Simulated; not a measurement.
# Relaxation around Bi on the Cl site in LiCl

Bi on the Cl site in LiCl, a crystal with space group Fm3̄m: charge state −1, in a supercell of 54 atoms whose total spin moment was set to 1 μB. The atoms were relaxed with PBE.

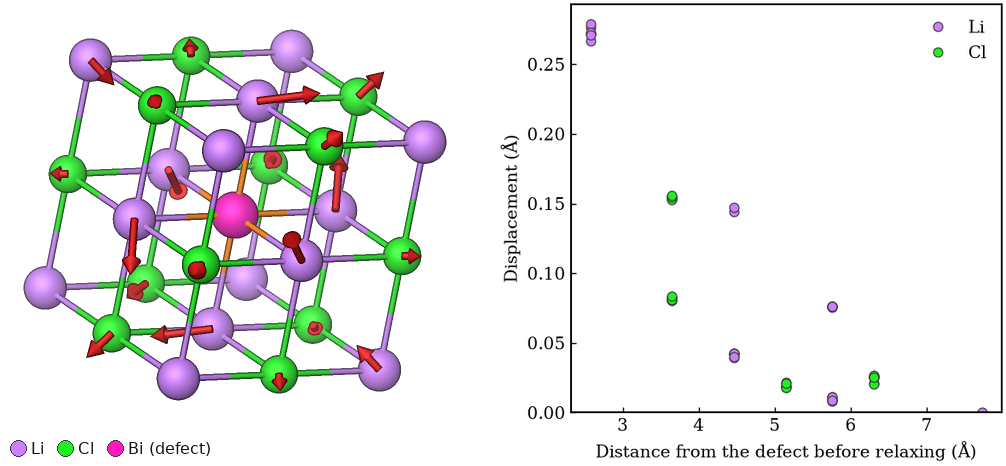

Left: the surroundings of the defect before relaxing, with arrows 5 times as long as the displacements. Right: how far each other atom moves.

The nearest neighbours of the Bi atom are six Li. Their distance from it grows from 2.57 to 2.69 Å on average. Most of their motion is sideways. The largest displacement of another atom is 0.28 Å; beyond 5.5 Å, half the shortest distance between a defect and its periodic image, no atom moves by more than 0.08 Å.

Cost of the run (relaxation of atoms, PBE, spin-polarised, Li27BiCl26, 54 atoms, charge -1, k-mesh 1×1×1, cutoff 420 eV): 55 s of wall time on 4 threads of Arm Neoverse V2, shared host.
